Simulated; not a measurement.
**Cl_i (8-fold void) (0) in a 54-atom cell of NaCl (Fm-3m)**

How does the lattice of NaCl (Fm-3m) respond to Cl_i (8-fold void) at charge 0, and which states lie at the filling edge? The model is a cell of 54 host atoms with 1 Cl put in.

Main program and level: unnamed code; plane-wave PAW DFT, PBEsol and r2SCAN; relaxation and single points of a defect supercell.

## (1) The structure

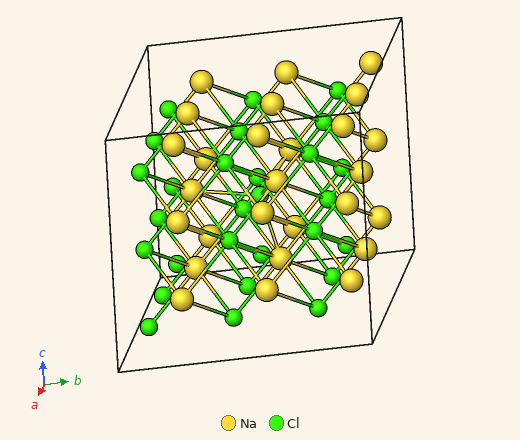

The cell as given, slightly off an axis (sodium yellow, chlorine green). Bonds to atoms that aren't drawn are left out.

The cell holds 55 atoms: 27 Na and 28 Cl. Its edges and angles: a = 11.883 Å, b = 11.883 Å, c = 11.883 Å, α = 60.0°, β = 60.0°, γ = 60.0°. It derives from NaCl (space group Fm-3m). Nearest the centre at fractional (0.250, 0.250, 0.917): Cl55 at 0.00 Å, Na25 at 2.43 Å, Cl2 at 2.43 Å, Na19 at 2.43 Å, Na7 at 2.43 Å, Cl12 at 2.43 Å, Cl24 at 2.43 Å, Na29 at 2.43 Å.

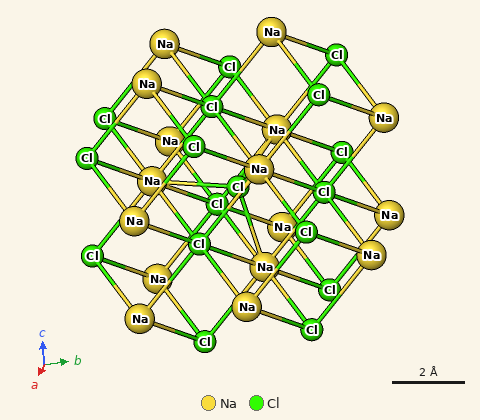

The atoms within 5 Å of the centre.

Structure file:

```xyz
55
Lattice="0.0000 8.4029 8.4029 8.4029 0.0000 8.4029 8.4029 8.4029 0.0000" Properties=species:S:1:pos:R:3 pbc="T T T"
Na    0.0000    0.0000    0.0000
Cl    2.8010    2.8010    2.8010
Na    2.8010    2.8010    0.0000
Cl    5.6019    5.6019    2.8010
Na    5.6019    5.6019    0.0000
Cl    8.4029    8.4029    2.8010
Na    2.8010    0.0000    2.8010
Cl    5.6019    2.8010    5.6019
Na    5.6019    2.8010    2.8010
Cl    8.4029    5.6019    5.6019
Na    8.4029    5.6019    2.8010
Cl   11.2038    8.4029    5.6019
Na    5.6019    0.0000    5.6019
Cl    8.4029    2.8010    8.4029
Na    8.4029    2.8010    5.6019
Cl   11.2038    5.6019    8.4029
Na   11.2038    5.6019    5.6019
Cl   14.0048    8.4029    8.4029
Na    0.0000    2.8010    2.8010
Cl    2.8010    5.6019    5.6019
Na    2.8010    5.6019    2.8010
Cl    5.6019    8.4029    5.6019
Na    5.6019    8.4029    2.8010
Cl    8.4029   11.2038    5.6019
Na    2.8010    2.8010    5.6019
Cl    5.6019    5.6019    8.4029
Na    5.6019    5.6019    5.6019
Cl    8.4029    8.4029    8.4029
Na    8.4029    8.4029    5.6019
Cl   11.2038   11.2038    8.4029
Na    5.6019    2.8010    8.4029
Cl    8.4029    5.6019   11.2038
Na    8.4029    5.6019    8.4029
Cl   11.2038    8.4029   11.2038
Na   11.2038    8.4029    8.4029
Cl   14.0048   11.2038   11.2038
Na    0.0000    5.6019    5.6019
Cl    2.8010    8.4029    8.4029
Na    2.8010    8.4029    5.6019
Cl    5.6019   11.2038    8.4029
Na    5.6019   11.2038    5.6019
Cl    8.4029   14.0048    8.4029
Na    2.8010    5.6019    8.4029
Cl    5.6019    8.4029   11.2038
Na    5.6019    8.4029    8.4029
Cl    8.4029   11.2038   11.2038
Na    8.4029   11.2038    8.4029
Cl   11.2038   14.0048   11.2038
Na    5.6019    5.6019   11.2038
Cl    8.4029    8.4029   14.0048
Na    8.4029    8.4029   11.2038
Cl   11.2038   11.2038   14.0048
Na   11.2038   11.2038   11.2038
Cl   14.0048   14.0048   14.0048
Cl    9.8034    9.8034    4.2014
```

Known beforehand: the electronic dielectric constant, 2.56, and the static one, 6.02, from a response run on this crystal (DFPT, PBEsol) at that run's own cell.

The cell's shortest repeat is 11.9 Å.

Spin is on, and the cell's moment is fixed at 1 μB.

## (2) Relaxing the atoms, PBEsol

Each atom starts 0.05 Å or so off its site in a random direction: a symmetric start keeps its symmetry, and would miss off-centre moves and Jahn–Teller distortions. Forces are taken at one point at (¼, ¼, ¼). The electron count is odd, so at least one spin is unpaired; this run locks the moment at 1 μB.

File q0_M1.relax/input.yaml:

```yaml
crystal:
  lattice:
    - [0.0, 2.80096063, 2.80096063]
    - [2.80096063, 0.0, 2.80096063]
    - [2.80096063, 2.80096063, 0.0]
  atoms:
    - { symbol: Na, position: [0.0, 0.0, 0.0] }
    - { symbol: Cl, position: [0.5, 0.5, 0.5] }
  supercell: [3, 3, 3]
  defects: [{ interstitial: { symbol: Cl, position: [0.25, 0.25, 0.916667] } }]
basis:
  ecutwfc: 420
  xc_grid: 2
hamiltonian:
  xc: pbesol
  pseudopotentials: { kind: paw, paw: { folder: soft_1 }, xc_functional: pbe }
kpoints:
  mp_grid: { grid: [1, 1, 1], shift: [0.25, 0.25, 0.25] }
magnetization:
  spin_polarized: true
  initial_magnetization: 1
  spin_locking: { lock_magnetization: hard }
scf:
  occupations: { method: fixed }
  max_iter: 100
output:
  forces: true
  charged_corrections: { epsilon: 2.56, static_epsilon: 6.02 }
relax:
  f_tol: 0.02
  max_steps: 80
  random_displacement: { amplitude: 0.05, seed: 4923 }
checkpoint:
  write: "../q0_M1.relax.run"
  compress: false
  write_wavefunctions: true
  write_every: 100000
```

The run is started by

```
dft run input.yaml --threads 4 --pin off --max-ram 7536MiB --backend cpu --events-out ev --progress --plain --runs-dir out
```

Numbers of over 12 decimals in the logs are rounded to 6 here.

What it wrote:

```text
[... repeated set-up lines and file paths are left out, and long positions are rounded to six places ...]
Engine: dft, x86_64-unknown-linux-gnu
Pseudopotentials: kind: paw
Pseudopotential: Na, paw, valence charge 9, recommended cutoff 420 eV (normal), soft_1/Na.paw
Pseudopotential: Cl, paw, valence charge 7, recommended cutoff 420 eV (normal), soft_1/Cl.paw
Functional definition: PBEsol
  exchange = pbesol_x
  correlation = pbesol_c
Crystal: 55 atoms, lattice volume = 1186.628 Å³
Basis set: ecut = 420 eV, 23289 PW (Γ), exchange–correlation on 160×160×160 points (8 copies of the dense FFT grid, shifted against one another)
Bands: 275, of which v1, the nominal top of the filled ones, is band 220 counted from 1 (219 counted from 0)
Symmetry: 1 space group operations
k-points: 1
Non-local potential: Na, projectors of the file, l = 0: 3, l = 1: 2, l = 2: 1
Non-local potential: Cl, projectors of the file, l = 0: 2, l = 1: 2, l = 2: 1
PAW form: soft (Blöchl's): semilocal exchange-correlation on the pseudo side does not see the compensation charge
PAW frozen core: Na, regenerated for the run's functional, and the local potential with it (the file was generated under x = pbe(κ = 0.804, μ = 0.219515), c = pbe(β = 0.066725))
PAW frozen core: Cl, regenerated for the run's functional, and the local potential with it (the file was generated under x = pbe(κ = 0.804, μ = 0.219515), c = pbe(β = 0.066725))
PAW one-centre angular grid: Na, 110 points (default); XC on 64 Gauss nodes
PAW one-centre angular grid: Cl, 110 points (default); XC on 64 Gauss nodes
Initial density: superposition of atomic densities (chi_scale 0.1, normalization cell, long waves kept (reshape's long-wave potential 0.25 eV rms))
Starting moments: Σ|m| = 1 μB on 55 of 55 sites
Initial wavefunctions: pseudopotential atomic-orbital guess
Functional: x = pbesol(κ = 0.804, μ = 0.123457), c = pbesol(β = 0.046)
SCF iter   1: F=—  HF=-69671.232307 eV  |F-HF|=—  |Δ(HF+E_count)|=         —  Δρ=3.92e-2 (↑3.62e-2 ↓3.92e-2)  dr2=6.01e1  dr2_m=1.65e-1  M=1.000 μB ∫|m|=1.042 μB  β_m=0.30  ethr=3.10e-3  ⟨swp⟩=5.0  Hψ=1528  notcnv=0  defer=106
preconditioner: auto → Resta (q_TF=auto, 2.312 Å⁻¹)  ε∞=3.6  [insulator: Δε(μ)=0.278 eV  Ē_g=8.632 eV  n_scr=258 (ndim 8)  ℏωp=14.0 eV  f_vac=0.000  ε∞_Penn≈3.6]
spin=Collinear: Resta preconditioning applied to the charge; magnetization (m = ρ↑ − ρ↓) channel mixes plain (no charge-response kernel on spin).
SCF iter   2: F=—  HF=-69653.733838 eV  |F-HF|=—  |Δ(HF+E_count)|=    1.75e1  Δρ=2.34e-2 (↑2.12e-2 ↓2.34e-2)  dr2=2.39e1  dr2_m=9.68e-2  M=1.000 μB ∫|m|=1.044 μB  β_m=0.52  ethr=3.10e-3  ⟨swp⟩=2.5  Hψ=981  notcnv=0  defer=107
SCF iter   3: F=—  HF=-69643.148394 eV  |F-HF|=—  |Δ(HF+E_count)|=    1.06e1  Δρ=4.72e-3 (↑4.64e-3 ↓4.72e-3)  dr2=1.30e0  dr2_m=7.35e-3  M=1.000 μB ∫|m|=1.062 μB  β_m=0.76  ethr=3.10e-3  ⟨swp⟩=3.0  Hψ=948  notcnv=0  defer=107
SCF iter   4: F=—  HF=-69642.694947 eV  |F-HF|=—  |Δ(HF+E_count)|=   4.53e-1  Δρ=1.10e-3 (↑9.97e-4 ↓1.10e-3)  dr2=8.01e-2  dr2_m=8.72e-4  M=1.000 μB ∫|m|=1.069 μB  β_m=0.75  ethr=2.96e-4  ⟨swp⟩=3.0  Hψ=1131  notcnv=0  defer=107
SCF iter   5: F=—  HF=-69642.690379 eV  |F-HF|=—  |Δ(HF+E_count)|=   4.57e-3  Δρ=8.31e-4 (↑4.02e-4 ↓8.31e-4)  dr2=1.65e-2  dr2_m=1.28e-3  M=1.000 μB ∫|m|=1.064 μB  β_m=0.83  ethr=1.82e-5  ⟨swp⟩=3.5  Hψ=850  notcnv=0  defer=107
SCF iter   6: F=—  HF=-69642.698096 eV  |F-HF|=—  |Δ(HF+E_count)|=   7.72e-3  Δρ=1.46e-3 (↑1.87e-4 ↓1.46e-3)  dr2=3.09e-2  dr2_m=5.19e-3  M=1.000 μB ∫|m|=1.062 μB  β_m=0.63  ethr=3.76e-6  ⟨swp⟩=3.0  Hψ=687  notcnv=0  defer=107
SCF iter   7: F=—  HF=-69642.696441 eV  |F-HF|=—  |Δ(HF+E_count)|=   1.65e-3  Δρ=1.26e-4 (↑9.23e-5 ↓1.26e-4)  dr2=5.07e-4  dr2_m=2.01e-5  M=1.000 μB ∫|m|=1.063 μB  β_m=0.81  ethr=3.76e-6  ⟨swp⟩=2.0  Hψ=681  notcnv=0  defer=107
SCF iter   8: F=—  HF=-69642.697800 eV  |F-HF|=—  |Δ(HF+E_count)|=   1.36e-3  Δρ=7.13e-5 (↑3.06e-5 ↓7.13e-5)  dr2=1.23e-4  dr2_m=8.68e-6  M=1.000 μB ∫|m|=1.063 μB  β_m=0.75  ethr=1.15e-7  ⟨swp⟩=2.5  Hψ=774  notcnv=0  defer=107
SCF iter   9: F=—  HF=-69642.697816 eV  |F-HF|=—  |Δ(HF+E_count)|=   1.68e-5  Δρ=1.40e-5 (↑1.25e-5 ↓1.40e-5)  dr2=7.56e-6  dr2_m=9.09e-8  M=1.000 μB ∫|m|=1.063 μB  β_m=0.82  ethr=2.28e-9  ⟨swp⟩=3.0  Hψ=1825  notcnv=0
SCF iter  10: F=-69642.697825 eV  HF=-69642.697825 eV  |F-HF|=4.27e-7  |Δ(HF+E_count)|=   8.30e-6  Δρ=5.47e-6 (↑3.31e-6 ↓5.47e-6)  dr2=8.39e-7  dr2_m=4.96e-8  M=1.000 μB ∫|m|=1.063 μB  ethr=1.72e-9  ⟨swp⟩=4.0  Hψ=1387  notcnv=0
SCF 1 converged in 10 iterations: F = -69642.697825 eV  dr2 = 8.39e-7
  greatest PAW one-centre occupation: 0.999 electrons in one spin orbital (limit 2), on the Na atom at site 6 (counted from 0), in its partial waves of l = 0
relax step   1: F+E_penalty+E_count = -69642.69782508 eV  Δ(F+E_penalty+E_count) = +0.000e0 eV  max|allowed force component| = 2.449e0 eV/Å  Δτ_max = 0.0000 Å  (10 SCF iters, dr2 threshold 1.00e-5 eV, accepted)
[... the SCF cycles and remarks between the steps are left out from here to the last step ...]
relax step   2: F+E_penalty+E_count = -69644.91430540 eV  Δ(F+E_penalty+E_count) = -2.216e0 eV  max|allowed force component| = 1.171e0 eV/Å  Δτ_max = 0.1962 Å  (6 SCF iters, dr2 threshold 1.00e-4 eV, accepted)
relax step   3: F+E_penalty+E_count = -69645.88597286 eV  Δ(F+E_penalty+E_count) = -9.717e-1 eV  max|allowed force component| = 5.205e-1 eV/Å  Δτ_max = 0.1949 Å  (6 SCF iters, dr2 threshold 8.58e-5 eV, accepted)
relax step   4: F+E_penalty+E_count = -69646.20683705 eV  Δ(F+E_penalty+E_count) = -3.209e-1 eV  max|allowed force component| = 3.128e-1 eV/Å  Δτ_max = 0.1981 Å  (6 SCF iters, dr2 threshold 5.35e-5 eV, accepted)
relax step   5: F+E_penalty+E_count = -69646.33799830 eV  Δ(F+E_penalty+E_count) = -1.312e-1 eV  max|allowed force component| = 1.390e-1 eV/Å  Δτ_max = 0.2000 Å  (6 SCF iters, dr2 threshold 1.93e-5 eV, accepted)
relax step   6: F+E_penalty+E_count = -69646.41929562 eV  Δ(F+E_penalty+E_count) = -8.130e-2 eV  max|allowed force component| = 1.211e-1 eV/Å  Δτ_max = 0.1949 Å  (6 SCF iters, dr2 threshold 3.81e-6 eV, accepted)
relax step   7: F+E_penalty+E_count = -69646.47856723 eV  Δ(F+E_penalty+E_count) = -5.927e-2 eV  max|allowed force component| = 5.996e-2 eV/Å  Δτ_max = 0.2000 Å  (7 SCF iters, dr2 threshold 2.90e-6 eV, accepted)
relax step   8: F+E_penalty+E_count = -69646.49271174 eV  Δ(F+E_penalty+E_count) = -1.414e-2 eV  max|allowed force component| = 6.419e-2 eV/Å  Δτ_max = 0.1275 Å  (6 SCF iters, dr2 threshold 8.81e-7 eV, accepted)
relax step   9: F+E_penalty+E_count = -69646.49307367 eV  Δ(F+E_penalty+E_count) = -3.619e-4 eV  max|allowed force component| = 6.596e-2 eV/Å  Δτ_max = 0.0360 Å  (6 SCF iters, dr2 threshold 1.01e-6 eV, accepted)
relax step  10: F+E_penalty+E_count = -69646.49412916 eV  Δ(F+E_penalty+E_count) = -1.055e-3 eV  max|allowed force component| = 3.909e-2 eV/Å  Δτ_max = 0.0337 Å  (6 SCF iters, dr2 threshold 4.35e-6 eV, accepted)
relax step  11: F+E_penalty+E_count = -69646.49803757 eV  Δ(F+E_penalty+E_count) = -3.908e-3 eV  max|allowed force component| = 4.111e-2 eV/Å  Δτ_max = 0.0915 Å  (7 SCF iters, dr2 threshold 5.37e-7 eV, accepted)
relax step  12: F+E_penalty+E_count = -69646.51560212 eV  Δ(F+E_penalty+E_count) = -1.756e-2 eV  max|allowed force component| = 1.076e-1 eV/Å  Δτ_max = 0.1777 Å  (8 SCF iters, dr2 threshold 5.93e-7 eV, accepted)
relax step  13: F+E_penalty+E_count = -69646.55737229 eV  Δ(F+E_penalty+E_count) = -4.177e-2 eV  max|allowed force component| = 1.199e-1 eV/Å  Δτ_max = 0.2000 Å  (7 SCF iters, dr2 threshold 1.16e-5 eV, accepted)
relax step  14: F+E_penalty+E_count = -69646.58232393 eV  Δ(F+E_penalty+E_count) = -2.495e-2 eV  max|allowed force component| = 1.206e-1 eV/Å  Δτ_max = 0.1951 Å  (7 SCF iters, dr2 threshold 1.44e-5 eV, accepted)
relax step  15: F+E_penalty+E_count = -69646.59067904 eV  Δ(F+E_penalty+E_count) = -8.355e-3 eV  max|allowed force component| = 4.688e-2 eV/Å  Δτ_max = 0.0502 Å  (5 SCF iters, dr2 threshold 1.45e-5 eV, accepted)
SCF iter   1: F=—  HF=-69646.591099 eV  |F-HF|=—  |Δ(HF+E_count)|=         —  Δρ=2.99e-4 (↑2.25e-4 ↓2.99e-4)  dr2=2.12e-3  dr2_m=1.02e-4  M=1.000 μB ∫|m|=1.077 μB  β_m=0.30  ethr=4.38e-6  ⟨swp⟩=5.0  Hψ=1027  notcnv=0  defer=107
SCF iter   2: F=—  HF=-69646.590670 eV  |F-HF|=—  |Δ(HF+E_count)|=   4.29e-4  Δρ=2.09e-4 (↑1.60e-4 ↓2.09e-4)  dr2=9.79e-4  dr2_m=5.27e-5  M=1.000 μB ∫|m|=1.077 μB  β_m=0.62  ethr=4.83e-7  ⟨swp⟩=1.5  Hψ=672  notcnv=0  defer=107
SCF iter   3: F=—  HF=-69646.590315 eV  |F-HF|=—  |Δ(HF+E_count)|=   3.55e-4  Δρ=2.34e-5 (↑2.08e-5 ↓2.34e-5)  dr2=2.24e-5  dr2_m=1.47e-6  M=1.000 μB ∫|m|=1.077 μB  β_m=0.66  ethr=2.23e-7  ⟨swp⟩=2.5  Hψ=853  notcnv=0  defer=102
SCF iter   4: F=—  HF=-69646.591214 eV  |F-HF|=—  |Δ(HF+E_count)|=   9.00e-4  Δρ=6.86e-6 (↑6.81e-6 ↓6.86e-6)  dr2=1.85e-6  dr2_m=1.53e-7  M=1.000 μB ∫|m|=1.077 μB  β_m=0.74  ethr=5.11e-9  ⟨swp⟩=2.0  Hψ=764  notcnv=0  defer=95
SCF iter   5: F=—  HF=-69646.591215 eV  |F-HF|=—  |Δ(HF+E_count)|=   3.74e-7  Δρ=1.99e-6 (↑1.96e-6 ↓1.99e-6)  dr2=1.47e-7  dr2_m=2.98e-9  M=1.000 μB ∫|m|=1.077 μB  β_m=0.87  ethr=4.21e-10  ⟨swp⟩=2.5  Hψ=797  notcnv=0  defer=95
iter 6 did not close the SCF: its close was put off for a magnetic moment that had not settled (scf_convergence_deferred on its scf_iter line)
SCF iter   6: F=-69646.591215 eV  HF=-69646.591215 eV  |F-HF|=2.97e-8  |Δ(HF+E_count)|=   6.60e-8  Δρ=9.83e-7 (↑6.42e-7 ↓9.83e-7)  dr2=4.81e-8  dr2_m=9.84e-10  M=1.000 μB ∫|m|=1.077 μB  β_m=0.77  ethr=2.28e-11  ⟨swp⟩=4.0  Hψ=1537  notcnv=0
SCF iter   7: F=-69646.591215 eV  HF=-69646.591215 eV  |F-HF|=6.69e-10  |Δ(HF+E_count)|=   6.00e-9  Δρ=2.45e-7 (↑2.03e-7 ↓2.45e-7)  dr2=3.28e-9  dr2_m=3.99e-11  M=1.000 μB ∫|m|=1.077 μB  ethr=1.10e-11  ⟨swp⟩=2.0  Hψ=1401  notcnv=0
SCF 16 converged in 7 iterations: F = -69646.591215 eV  dr2 = 3.28e-9
relax step  16: F+E_penalty+E_count = -69646.59121468 eV  Δ(F+E_penalty+E_count) = -5.356e-4 eV  max|allowed force component| = 4.704e-3 eV/Å  Δτ_max = 0.0107 Å  (7 SCF iters, accepted)
NSCF: frozen V_eff on 1 k-points
the band table was solved once a step of the walk had ended and its energy, with any forces and stress, was formed, with the checks that follow a solve (2665 applications of the Hamiltonian). They found nothing against the state; [...]
SCF converged after 7 iterations
Stability checked in part: among states of this total moment the steps that led to this state did not find it unstable. No probe was made; neither looks for a lower state of another moment (fixed_total_moment; see scf.lower_state_search)
Magnetization: 1.0000 μB (220.0000 up, 219.0000 down)
Absolute magnetization: 1.0769 μB (∫|ρ↑−ρ↓|, with the PAW one-centre terms)
Spin contamination: 0.0014 ħ² per cell (⟨S²⟩ above its minimum at these occupations)
Per-site moments (μB) at R_I (Å): [(-1.0219674234865389e-5, 1.136069), (-0.000150805, 1.136878), (-7.73989646651981e-6, 1.136878), [... 52 left out ...]
Free energy (F): -69646.591215 eV
Harris-Foulkes:  -69646.591215 eV  (|F-HF|=6.69e-10)
Internal energy: -69646.591215 eV  (E = F + TS)
E sigma→0 (E₀):  -69646.591215 eV
Fermi energy:    2.972430 (↑ 2.972430, ↓ 1.570374) eV
--- Per-component energies (eV) ---
  E_band       = -6225.283506
  E_kinetic    = 7363.684377
  E_local      = -45091.544299  (includes V_loc(G=0)·N_el)
  E_nonlocal   = 8414.452735
  E_hartree    = 15181.877021
  E_xc         = -3983.929239
  E_vxc        = -4549.595514  (∫ρ·V_xc dr)
  E_paw        = -25621.379769  (= ΣΔE_a)
  E_vpaw       = -2726.038917  (= ΣTr[D̂ρ^β])
  E_aug_tail   = 0.003762  (compensation charges beyond the density's cutoff)
  E_ewald      = -25913.428638
  E_core_change = 3.672835  (= ΣΔE_core)
  E_smearing   = -0.000000  (= −TS)
  E_closure    = 0.000000  (closes the sum)
  Σ components = -69646.591215   (vs F -69646.591215, Δ=0.00e0)
--- Forces (eV/Å), atoms counted from 1 ---
  atom   1  Na     0.00083269    -0.00033580     0.00081630
  atom   2  Cl     0.00123119    -0.00111033    -0.00015930
  [... 3 atoms left out ...]
  atom   6  Cl     0.00125335    -0.00124898    -0.00030569
  atom   7  Na    -0.00153463     0.00163045    -0.00194682
  [... 4 atoms left out ...]
  atom  12  Cl    -0.00026459     0.00019978    -0.00017908
  [... 6 atoms left out ...]
  atom  19  Na     0.00051148    -0.00014485     0.00087494
  atom  20  Cl     0.00110661     0.00131742    -0.00010291
  [... 3 atoms left out ...]
  atom  24  Cl     0.00419945    -0.00415351    -0.00088252
  atom  25  Na    -0.00276021     0.00460677    -0.00020819
  [... 3 atoms left out ...]
  atom  29  Na    -0.00453983     0.00263020     0.00043878
  [... 25 atoms left out ...]
  atom  55  Cl    -0.00470462     0.00456509     0.00074916
  max |Σ_I F_I| component: 1.72e-5 eV/Å
--- Band table (eV) ---
  k-point 0 ↑: bands = ["-47.3528", "-47.3299", "-47.3237", "-47.3233", [... 267 left out ...] "11.1593", "11.1885", "11.2751", "11.2817"]
  k-point 0 ↓: bands = ["-47.3528", "-47.3299", "-47.3239", "-47.3236", [... 267 left out ...] "11.1628", "11.1928", "11.2784", "11.2831"]
--- Relaxed structure (16 steps of the walk, 16 accepted, 0 SCFs on fresh bases) ---
  F+E_penalty+E_count = -69646.59121468 eV   max|allowed force component| = 4.704e-3 eV/Å
  atoms:
    - { symbol: Na, position: [0.001106, 0.002611, 0.000260] }
    - { symbol: Cl, position: [0.160694, 0.170798, 0.172907] }
    [... 3 atoms left out ...]
    - { symbol: Cl, position: [0.160516, 0.170738, 0.829176] }
    - { symbol: Na, position: [-0.001134, 0.336063, -0.000693] }
    [... 4 atoms left out ...]
    - { symbol: Cl, position: [0.142966, 0.520798, 0.834894] }
    [... 6 atoms left out ...]
    - { symbol: Na, position: [0.340142, 0.012138, -0.009393] }
    - { symbol: Cl, position: [0.494354, 0.169520, 0.174356] }
    [... 3 atoms left out ...]
    - { symbol: Cl, position: [0.608713, 0.055266, 0.834768] }
    - { symbol: Na, position: [0.315128, 0.348857, 0.031697] }
    [... 3 atoms left out ...]
    - { symbol: Na, position: [0.314917, 0.348614, 0.638098] }
    [... 25 atoms left out ...]
    - { symbol: Cl, position: [0.391782, 0.271833, 0.834974] }
```

Run time: 2.9 min. Hardware: 4 threads of Intel Xeon 6975P-C (Granite Rapids), shared host; peak memory 3.5 GiB.

[end of part 1 of 2]

[Logs are printed without paths, hosts, clocks, repeated set-up lines and the standing remarks that a program may print on its own settings, such as how far it seeks lower states.]

[Hosts, paths, dates, database ids (printed as entryN), source tags and the programs' standing remarks are cut or masked in the printed files.]

[A defect's name tells the site on which it was built; relaxed atoms can leave that site.]

[For some hosts the program warned that the k-mesh of the response run may be too coarse for force constants and the static dielectric constant; such warnings are not shown here.]
